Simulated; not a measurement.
# Magnetic order in a calculation of LaMn₇O₁₂

LaMn₇O₁₂, monoclinic, space group C2/m (No. 12). Collinear spins, PBEsol+U. Arrows show the moments; their direction in space is only a way to draw them. Other atoms are drawn small. Thin lines mark a cell that repeats in the calculation.

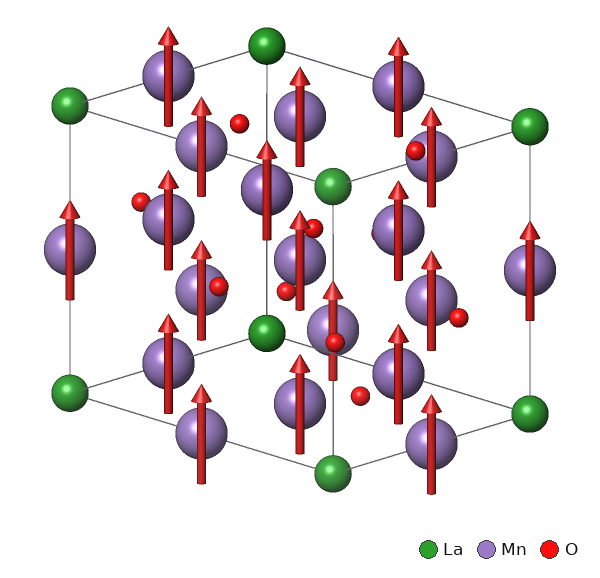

The Mn atoms carry 3.48 to 3.57 μB each, as the program attributes them to the atoms. Weaker moments, up to 0.10 μB on O, have no arrow. All Mn moments point the same way: the order is ferromagnetic. One run doesn't tell whether another order has a lower energy.

Run time: 24 s on 16 threads of Arm Neoverse V1, shared host (SCF, PBEsol+U, spin-polarised, LaMn7O12, 20 atoms, k-mesh 4×4×4, cutoff 420 eV).
